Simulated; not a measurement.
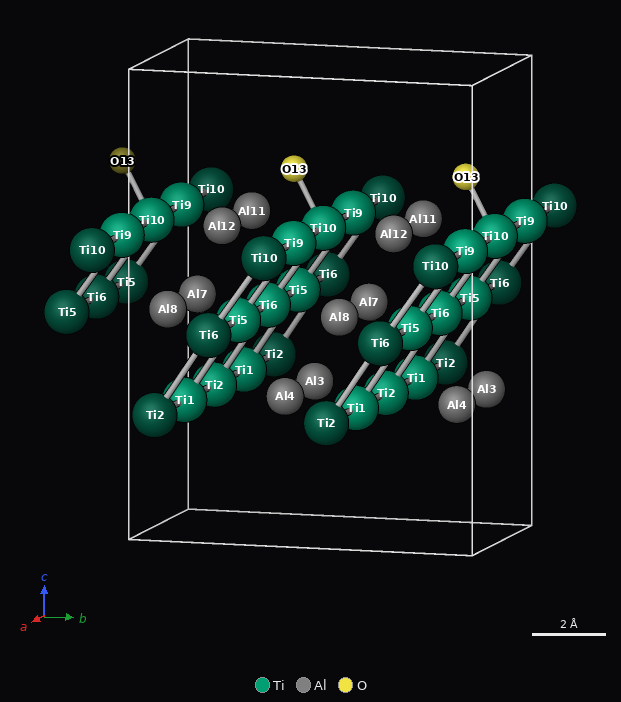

Figure 1. The input geometry (ball-and-stick view of the 1 × 2 repeat of the cell, with the vacuum cut short, seen slightly off an axis; neighbours outside the cell are drawn fainter; atoms are numbered from 1 in the order of the input). An atom can appear more than once, as a periodic image.

Ti6Al6O: geometry relaxation (part 1 of 2)

The run: geometry relaxation of Ti6Al6O (slab, 13 atoms in the cell). Method and program: DFT PBE, scalar-relativistic, plane waves, PAW, PAW set soft_1, no spin polarisation.

The structure derives from an entry of the Crystallography Open Database. The input holds or restrains some coordinates. Forces given for the steps count only the free coordinates. Figures and captions count atoms from 1; the log counts them from 0 in places.

## The input
```yaml
crystal:
  lattice:
    - [5.6437148484, 0.0, 0.0]
    - [0.0, 4.9580382204, 0.0]
    - [0.0, 0.0, 20.1871504474]
  atoms:
    - { symbol: Ti, position: [0.0, 0.32392942, 0.1981458458] }
    - { symbol: Ti, position: [0.5, 0.32392942, 0.1981458458] }
    - { symbol: Al, position: [0.25, 0.82392942, 0.1981458458] }
    - { symbol: Al, position: [0.75, 0.82392942, 0.1981458458] }
    - { symbol: Ti, position: [0.0, 0.6376472306, 0.3123548628] }
    - { symbol: Ti, position: [0.5, 0.6376472306, 0.3123548628] }
    - { symbol: Al, position: [0.25, 0.140167878, 0.3113266804] }
    - { symbol: Al, position: [0.75, 0.140167878, 0.3113266804] }
    - { symbol: Ti, position: [0.0, 0.9594831303, 0.4225709853] }
    - { symbol: Ti, position: [0.5, 0.9594831303, 0.4225709853] }
    - { symbol: Al, position: [0.25, 0.4565330473, 0.4303306933] }
    - { symbol: Al, position: [0.75, 0.4565330473, 0.4303306933] }
    - { symbol: O, position: [0.5, 0.7898663806, 0.502653927] }
basis:
  ecutwfc: 420
kpoints:
  mp_grid: { grid: [5, 6, 1] }
hamiltonian:
  xc: pbe
  pseudopotentials: { kind: paw, paw: { folder: soft_1 } }
scf:
  occupations: { method: gaussian, width: 0.1 }
output:
  forces: true
  eigenvalues: true
relax:
  adjacent_minimum: "off"
  f_tol: 0.025
  max_steps: 16
  constraints:
    - { sites: [0, 1, 2, 3, 4, 5, 6, 7, 8, 9, 10, 11] }
    - { sites: [12], fix: xy }
efield:
  axis: 3
  dipole_correction: true
  ramp_width: 0.04
```

Launched with:
```bash
dft run input.yaml --threads 4 --pin off --max-ram 12288MiB --backend cpu --events-out ev --progress --plain --runs-dir out
```

## What the program printed
```
Engine: dft, x86_64-unknown-linux-gnu
Pseudopotentials: kind: paw
Pseudopotential: Ti, paw, valence charge 12, recommended cutoff 420 eV (normal), [file]
Pseudopotential: Al, paw, valence charge 3, recommended cutoff 420 eV (normal), [file]
Pseudopotential: O, paw, valence charge 6, recommended cutoff 420 eV (normal), [file]
Functional definition: PBE
  parameter kappa = 0.804
  parameter beta = 0.06672455060314922
  exchange = pbe_x(kappa = kappa, mu = beta*pi^2/3)
  correlation = pbe_c(beta = beta)
Crystal: 13 atoms, lattice volume = 564.872 Å³
Basis set: ecut = 420 eV, 11073 PW (Γ), exchange–correlation on 80×72×270 points (8 copies of the dense FFT grid, shifted against one another)
Bands: 61, of which v1, the nominal top of the filled ones, is band 48 counted from 1 (47 counted from 0)
Symmetry: 2 space group operations
Space group: Pm (ITA 6), of the structure as read, at distance tolerance 8.3e-5 Å
k-points: 12 of 30 (time reversal used)
Non-local potential: Ti, projectors of the file, l = 0: 3, l = 1: 2, l = 2: 3, l = 3: 1
Non-local potential: Al, projectors of the file, l = 0: 2, l = 1: 2, l = 2: 1
Non-local potential: O, projectors of the file, l = 0: 2, l = 1: 2, l = 2: 1
PAW form: soft (Blöchl's): semilocal exchange-correlation on the pseudo side does not see the compensation charge
PAW one-centre angular grid: Ti, 590 points (default); XC on 64 Gauss nodes
PAW one-centre angular grid: Al, 110 points (default); XC on 64 Gauss nodes
PAW one-centre angular grid: O, 110 points (default); XC on 64 Gauss nodes
Initial density: superposition of atomic densities (neutral atoms: chi_scale 0, normalization atom)
Initial wavefunctions: pseudopotential atomic-orbital guess
Functional: x = pbe(κ = 0.804, μ = 0.2195149727645171), c = pbe(β = 0.06672455060314922)
SCF iter   1: F=—  HF=-18796.645788 eV  |F-HF|=—  |Δ(HF+E_count)|=         —  Δρ=4.88e-2  dr2=5.23e1  ethr=3.10e-3  p=0.000 e·Å  D=8.63e-7 V/Å  ΔV_dip=-0.00 eV  dr2_dipole=4.04e0  V_vac-E_F(+/−)=7.76/7.76 eV  ⟨swp⟩=8.7  Hψ=3777  notcnv=0
efield: sawtooth ramp at fractional position 0.8304 (placed from the atoms, in the widest stretch of the axis that holds none; the zero of the levels goes with the place), width 0.0400; the density the first Hamiltonian is built on has a dipole p = 0.000 e·Å; the dipole correction subtracts the counter field D = 8.63e-7 V/Å, which shifts the + side's vacuum level by -0.00 eV against the − side's; the planar-averaged density in the ramp window peaks in size at 1.1e-6 e/Å³
preconditioner: auto → LDOS  [metal: Δε(μ)=0.034 eV  Ē_g=4.173 eV  σ=0.100 eV  W_gap=0.19  n_scr=84 (ndim 8)  ℏωp=10.6 eV  f_vac=0.523  D(μ)=11.05/eV (n_scr^D=68)  β→1.0]
SCF iter   2: F=—  HF=-18791.285870 eV  |F-HF|=—  |Δ(HF+E_count)|=    5.36e0  Δρ=4.71e-2  dr2=2.49e1  ethr=3.10e-3  p=-0.146 e·Å  D=-4.67e-2 V/Å  ΔV_dip=0.94 eV  dr2_dipole=1.42e0  V_vac-E_F(+/−)=5.31/4.37 eV  ⟨swp⟩=4.2  Hψ=1956  notcnv=0  defer=61
SCF iter   3: F=—  HF=-18790.058883 eV  |F-HF|=—  |Δ(HF+E_count)|=    1.23e0  Δρ=1.02e-2  dr2=1.49e0  ethr=3.10e-3  p=-0.076 e·Å  D=-2.43e-2 V/Å  ΔV_dip=0.49 eV  dr2_dipole=2.91e-1  V_vac-E_F(+/−)=5.62/5.13 eV  ⟨swp⟩=3.3  Hψ=1675  notcnv=0  defer=59
SCF iter   4: F=—  HF=-18789.943030 eV  |F-HF|=—  |Δ(HF+E_count)|=   1.16e-1  Δρ=2.84e-3  dr2=7.81e-2  ethr=1.56e-3  p=-0.172 e·Å  D=-5.51e-2 V/Å  ΔV_dip=1.11 eV  dr2_dipole=1.24e-4  V_vac-E_F(+/−)=5.60/4.48 eV  ⟨swp⟩=2.1  Hψ=1046  notcnv=0  defer=59
SCF iter   5: F=—  HF=-18789.943781 eV  |F-HF|=—  |Δ(HF+E_count)|=   7.51e-4  Δρ=1.78e-3  dr2=3.51e-2  ethr=8.13e-5  p=-0.186 e·Å  D=-5.96e-2 V/Å  ΔV_dip=1.20 eV  dr2_dipole=1.37e-3  V_vac-E_F(+/−)=5.47/4.27 eV  ⟨swp⟩=2.3  Hψ=1120  notcnv=0  defer=57
SCF iter   6: F=—  HF=-18789.946859 eV  |F-HF|=—  |Δ(HF+E_count)|=   3.08e-3  Δρ=8.96e-4  dr2=7.42e-3  ethr=3.66e-5  p=-0.192 e·Å  D=-6.17e-2 V/Å  ΔV_dip=1.24 eV  dr2_dipole=2.91e-4  V_vac-E_F(+/−)=5.47/4.22 eV  ⟨swp⟩=2.1  Hψ=865  notcnv=0  defer=57
SCF iter   7: F=—  HF=-18789.947185 eV  |F-HF|=—  |Δ(HF+E_count)|=   3.27e-4  Δρ=2.23e-4  dr2=3.49e-4  ethr=7.73e-6  p=-0.196 e·Å  D=-6.27e-2 V/Å  ΔV_dip=1.27 eV  dr2_dipole=3.77e-6  V_vac-E_F(+/−)=5.47/4.20 eV  ⟨swp⟩=2.0  Hψ=935  notcnv=0  defer=57
SCF iter   8: F=—  HF=-18789.947362 eV  |F-HF|=—  |Δ(HF+E_count)|=   1.77e-4  Δρ=9.56e-5  dr2=9.67e-5  ethr=3.63e-7  p=-0.196 e·Å  D=-6.29e-2 V/Å  ΔV_dip=1.27 eV  dr2_dipole=6.81e-6  V_vac-E_F(+/−)=5.46/4.19 eV  ⟨swp⟩=2.2  Hψ=962  notcnv=0  defer=57
SCF iter   9: F=-18789.947382 eV  HF=-18789.947378 eV  |F-HF|=3.57e-6  |Δ(HF+E_count)|=   1.59e-5  Δρ=3.38e-5  dr2=5.87e-6  ethr=1.63e-8  p=-0.197 e·Å  D=-6.30e-2 V/Å  ΔV_dip=1.27 eV  dr2_dipole=8.85e-10  V_vac-E_F(+/−)=5.46/4.19 eV  ⟨swp⟩=17.6  Hψ=4388  notcnv=0
SCF 1 converged in 9 iterations: F = -18789.947382 eV  dr2 = 5.87e-6
  greatest PAW one-centre occupation: 0.999 electrons in one spin orbital (limit 2), on the Ti atom at site 1 (counted from 0), in its partial waves of l = 0
relax step   1: F+E_penalty+E_count = -18789.94738168 eV  Δ(F+E_penalty+E_count) = +0.000e0 eV  max|allowed force component| = 2.208e0 eV/Å  Δτ_max = 0.0000 Å  (9 SCF iters, dr2 threshold 1.56e-5 eV, accepted)
Initial density: handed on by an earlier stage of this run
Initial wavefunctions: those handed on with the density
iter 1 solved again at ethr=4.76e-5 eV; its pass at ethr=3.10e-3 eV (dr2=4.57e-2 eV) is discarded
SCF iter   1: F=—  HF=-18790.063444 eV  |F-HF|=—  |Δ(HF+E_count)|=         —  Δρ=2.58e-3  dr2=4.49e-2  ethr=4.76e-5  p=-0.197 e·Å  D=-6.30e-2 V/Å  ΔV_dip=1.27 eV  dr2_dipole=4.11e-4  V_vac-E_F(+/−)=5.46/4.19 eV  ⟨swp⟩=2.0  Hψ=2094  notcnv=0  defer=48
efield: sawtooth ramp at fractional position 0.8304 (handed on by an earlier solve), width 0.0400; the density the first Hamiltonian is built on has a dipole p = -0.197 e·Å; the dipole correction subtracts the counter field D = -6.30e-2 V/Å, which shifts the + side's vacuum level by +1.27 eV against the − side's; the planar-averaged density in the ramp window peaks in size at 2.6e-6 e/Å³
preconditioner: auto → LDOS  [metal: Δε(μ)=0.010 eV  Ē_g=3.741 eV  σ=0.100 eV  W_gap=0.06  n_scr=84 (ndim 8)  ℏωp=10.6 eV  f_vac=0.546  D(μ)=15.13/eV (n_scr^D=98)  β→1.0]
SCF iter   2: F=—  HF=-18790.056766 eV  |F-HF|=—  |Δ(HF+E_count)|=   6.68e-3  Δρ=1.18e-3  dr2=1.17e-2  ethr=4.68e-5  p=-0.160 e·Å  D=-5.12e-2 V/Å  ΔV_dip=1.03 eV  dr2_dipole=4.55e-4  V_vac-E_F(+/−)=5.22/4.19 eV  ⟨swp⟩=2.7  Hψ=1094  notcnv=0  defer=48
SCF iter   3: F=—  HF=-18790.055407 eV  |F-HF|=—  |Δ(HF+E_count)|=   1.36e-3  Δρ=4.87e-4  dr2=2.79e-3  ethr=1.22e-5  p=-0.170 e·Å  D=-5.45e-2 V/Å  ΔV_dip=1.10 eV  dr2_dipole=1.23e-4  V_vac-E_F(+/−)=5.29/4.19 eV  ⟨swp⟩=2.5  Hψ=1239  notcnv=0  defer=48
SCF iter   4: F=—  HF=-18790.055218 eV  |F-HF|=—  |Δ(HF+E_count)|=   1.89e-4  Δρ=1.46e-4  dr2=3.12e-4  ethr=2.91e-6  p=-0.170 e·Å  D=-5.43e-2 V/Å  ΔV_dip=1.10 eV  dr2_dipole=3.45e-5  V_vac-E_F(+/−)=5.29/4.19 eV  ⟨swp⟩=2.0  Hψ=939  notcnv=0  defer=48
SCF iter   5: F=—  HF=-18790.055213 eV  |F-HF|=—  |Δ(HF+E_count)|=   5.59e-6  Δρ=1.00e-4  dr2=1.03e-4  ethr=3.25e-7  p=-0.169 e·Å  D=-5.42e-2 V/Å  ΔV_dip=1.09 eV  dr2_dipole=3.76e-6  V_vac-E_F(+/−)=5.29/4.19 eV  ⟨swp⟩=2.0  Hψ=954  notcnv=0  defer=48
SCF iter   6: F=-18790.055207 eV  HF=-18790.055212 eV  |F-HF|=5.04e-6  |Δ(HF+E_count)|=   4.83e-7  Δρ=2.58e-5  dr2=7.73e-6  ethr=1.04e-7  p=-0.169 e·Å  D=-5.42e-2 V/Å  ΔV_dip=1.09 eV  dr2_dipole=2.98e-8  V_vac-E_F(+/−)=5.29/4.19 eV  ⟨swp⟩=14.1  Hψ=3482  notcnv=0
SCF 2 converged in 6 iterations: F = -18790.055207 eV  dr2 = 7.73e-6
relax step   2: F+E_penalty+E_count = -18790.05520711 eV  Δ(F+E_penalty+E_count) = -1.078e-1 eV  max|allowed force component| = 9.356e-1 eV/Å  Δτ_max = 0.0674 Å  (6 SCF iters, dr2 threshold 1.00e-4 eV, accepted)
SCF iter   1: F=—  HF=-18790.078542 eV  |F-HF|=—  |Δ(HF+E_count)|=         —  Δρ=1.83e-3  dr2=2.52e-2  ethr=2.09e-4  p=-0.169 e·Å  D=-5.42e-2 V/Å  ΔV_dip=1.09 eV  dr2_dipole=2.36e-4  V_vac-E_F(+/−)=5.29/4.19 eV  ⟨swp⟩=2.0  Hψ=1512  notcnv=0  defer=33
efield: sawtooth ramp at fractional position 0.8304 (handed on by an earlier solve), width 0.0400; the density the first Hamiltonian is built on has a dipole p = -0.169 e·Å; the dipole correction subtracts the counter field D = -5.42e-2 V/Å, which shifts the + side's vacuum level by +1.09 eV against the − side's; the planar-averaged density in the ramp window peaks in size at 2.5e-6 e/Å³
preconditioner: auto → LDOS  [metal: Δε(μ)=0.007 eV  Ē_g=3.774 eV  σ=0.100 eV  W_gap=0.04  n_scr=84 (ndim 8)  ℏωp=10.6 eV  f_vac=0.547  D(μ)=15.09/eV (n_scr^D=98)  β→1.0]
SCF iter   2: F=—  HF=-18790.074950 eV  |F-HF|=—  |Δ(HF+E_count)|=   3.59e-3  Δρ=9.21e-4  dr2=7.11e-3  ethr=2.62e-5  p=-0.144 e·Å  D=-4.61e-2 V/Å  ΔV_dip=0.93 eV  dr2_dipole=3.23e-4  V_vac-E_F(+/−)=5.12/4.19 eV  ⟨swp⟩=2.9  Hψ=1156  notcnv=0  defer=46
SCF iter   3: F=—  HF=-18790.074171 eV  |F-HF|=—  |Δ(HF+E_count)|=   7.79e-4  Δρ=3.33e-4  dr2=1.34e-3  ethr=7.41e-6  p=-0.151 e·Å  D=-4.84e-2 V/Å  ΔV_dip=0.98 eV  dr2_dipole=7.78e-5  V_vac-E_F(+/−)=5.17/4.19 eV  ⟨swp⟩=2.8  Hψ=1231  notcnv=0  defer=46
SCF iter   4: F=—  HF=-18790.074086 eV  |F-HF|=—  |Δ(HF+E_count)|=   8.55e-5  Δρ=9.56e-5  dr2=1.36e-4  ethr=1.40e-6  p=-0.151 e·Å  D=-4.83e-2 V/Å  ΔV_dip=0.98 eV  dr2_dipole=1.63e-5  V_vac-E_F(+/−)=5.17/4.19 eV  ⟨swp⟩=2.0  Hψ=901  notcnv=0  defer=46
SCF iter   5: F=-18790.074056 eV  HF=-18790.074090 eV  |F-HF|=3.39e-5  |Δ(HF+E_count)|=   4.05e-6  Δρ=6.30e-5  dr2=4.01e-5  ethr=5.70e-8  p=-0.150 e·Å  D=-4.82e-2 V/Å  ΔV_dip=0.97 eV  dr2_dipole=1.82e-6  V_vac-E_F(+/−)=5.16/4.19 eV  ⟨swp⟩=12.7  Hψ=3658  notcnv=0
SCF 3 converged in 5 iterations: F = -18790.074056 eV  dr2 = 4.01e-5
relax step   3: F+E_penalty+E_count = -18790.07405590 eV  Δ(F+E_penalty+E_count) = -1.885e-2 eV  max|allowed force component| = 1.240e-1 eV/Å  Δτ_max = 0.0451 Å  (5 SCF iters, dr2 threshold 5.47e-5 eV, accepted)
SCF iter   1: F=—  HF=-18790.074371 eV  |F-HF|=—  |Δ(HF+E_count)|=         —  Δρ=1.83e-4  dr2=1.94e-4  ethr=3.03e-6  p=-0.150 e·Å  D=-4.82e-2 V/Å  ΔV_dip=0.97 eV  dr2_dipole=9.75e-6  V_vac-E_F(+/−)=5.16/4.19 eV  ⟨swp⟩=2.1  Hψ=1245  notcnv=0
efield: sawtooth ramp at fractional position 0.8304 (handed on by an earlier solve), width 0.0400; the density the first Hamiltonian is built on has a dipole p = -0.150 e·Å; the dipole correction subtracts the counter field D = -4.82e-2 V/Å, which shifts the + side's vacuum level by +0.97 eV against the − side's; the planar-averaged density in the ramp window peaks in size at 2.6e-6 e/Å³
preconditioner: auto → LDOS  [metal: Δε(μ)=0.006 eV  Ē_g=3.774 eV  σ=0.100 eV  W_gap=0.03  n_scr=84 (ndim 8)  ℏωp=10.6 eV  f_vac=0.547  D(μ)=15.04/eV (n_scr^D=98)  β→1.0]
SCF iter   2: F=—  HF=-18790.074413 eV  |F-HF|=—  |Δ(HF+E_count)|=   4.17e-5  Δρ=8.40e-5  dr2=5.48e-5  ethr=2.02e-7  p=-0.153 e·Å  D=-4.91e-2 V/Å  ΔV_dip=0.99 eV  dr2_dipole=4.16e-6  V_vac-E_F(+/−)=5.18/4.19 eV  ⟨swp⟩=3.0  Hψ=1348  notcnv=0
SCF iter   3: F=—  HF=-18790.074408 eV  |F-HF|=—  |Δ(HF+E_count)|=   5.04e-6  Δρ=2.26e-5  dr2=5.84e-6  ethr=5.71e-8  p=-0.152 e·Å  D=-4.88e-2 V/Å  ΔV_dip=0.99 eV  dr2_dipole=2.61e-7  V_vac-E_F(+/−)=5.18/4.19 eV  ⟨swp⟩=2.4  Hψ=1162  notcnv=0
SCF iter   4: F=-18790.074407 eV  HF=-18790.074407 eV  |F-HF|=1.53e-8  |Δ(HF+E_count)|=   3.74e-7  Δρ=5.67e-6  dr2=3.62e-7  ethr=1.00e-9  p=-0.152 e·Å  D=-4.88e-2 V/Å  ΔV_dip=0.99 eV  dr2_dipole=6.15e-8  V_vac-E_F(+/−)=5.18/4.19 eV  ⟨swp⟩=8.8  Hψ=3352  notcnv=0
SCF 4 converged in 4 iterations: F = -18790.074407 eV  dr2 = 3.62e-7
relax step   4: F+E_penalty+E_count = -18790.07440744 eV  Δ(F+E_penalty+E_count) = -3.515e-4 eV  max|allowed force component| = 4.297e-3 eV/Å  Δτ_max = 0.0048 Å  (4 SCF iters, dr2 threshold 9.61e-7 eV, accepted)
iter 1 solved again at ethr=3.67e-10 eV; its pass at ethr=3.10e-3 eV (dr2=3.52e-7 eV) is discarded
SCF iter   1: F=—  HF=-18790.074355 eV  |F-HF|=—  |Δ(HF+E_count)|=         —  Δρ=5.79e-6  dr2=3.54e-7  ethr=3.67e-10  p=-0.152 e·Å  D=-4.88e-2 V/Å  ΔV_dip=0.99 eV  dr2_dipole=5.80e-8  V_vac-E_F(+/−)=5.18/4.19 eV  ⟨swp⟩=1.2  Hψ=1803  notcnv=0
efield: sawtooth ramp at fractional position 0.8304 (handed on by an earlier solve), width 0.0400; the density the first Hamiltonian is built on has a dipole p = -0.152 e·Å; the dipole correction subtracts the counter field D = -4.88e-2 V/Å, which shifts the + side's vacuum level by +0.99 eV against the − side's; the planar-averaged density in the ramp window peaks in size at 2.5e-6 e/Å³
preconditioner: auto → LDOS  [metal: Δε(μ)=0.006 eV  Ē_g=3.773 eV  σ=0.100 eV  W_gap=0.03  n_scr=84 (ndim 8)  ℏωp=10.6 eV  f_vac=0.547  D(μ)=15.04/eV (n_scr^D=98)  β→1.0]
SCF iter   2: F=—  HF=-18790.074408 eV  |F-HF|=—  |Δ(HF+E_count)|=   5.24e-5  Δρ=4.66e-6  dr2=1.74e-7  ethr=3.67e-10  p=-0.152 e·Å  D=-4.88e-2 V/Å  ΔV_dip=0.99 eV  dr2_dipole=1.67e-8  V_vac-E_F(+/−)=5.18/4.19 eV  ⟨swp⟩=2.0  Hψ=976  notcnv=0
SCF iter   3: F=-18790.074408 eV  HF=-18790.074408 eV  |F-HF|=2.66e-8  |Δ(HF+E_count)|=   2.88e-8  Δρ=1.46e-6  dr2=1.68e-8  ethr=1.04e-10  p=-0.152 e·Å  D=-4.88e-2 V/Å  ΔV_dip=0.99 eV  dr2_dipole=2.68e-9  V_vac-E_F(+/−)=5.18/4.19 eV  ⟨swp⟩=5.1  Hψ=2326  notcnv=0
SCF 5 converged in 3 iterations: F = -18790.074408 eV  dr2 = 1.68e-8
relax step   5: F+E_penalty+E_count = -18790.07440778 eV  Δ(F+E_penalty+E_count) = -3.390e-7 eV  max|allowed force component| = 4.072e-3 eV/Å  Δτ_max = 0.0000 Å  (3 SCF iters, accepted)
```

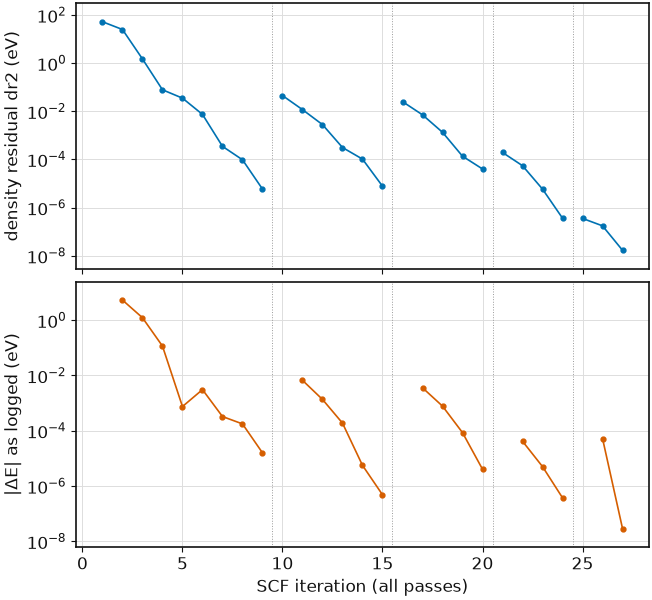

Figure 2. Convergence of the self-consistent field: density residual dr2 and size of the energy change against the SCF iteration. The dotted lines part the SCF passes of the relaxation: geometry steps, rejected trials and re-solves on a re-selected basis. The 5 passes take 3 to 9 iterations each, 27 in all.

The PBE relaxation behind this (13 atoms in its input) took 46 s on 4 threads of Intel Xeon 6975P-C (Granite Rapids), with a peak memory of 1.2 GiB. The host was shared, and the program was a development build.
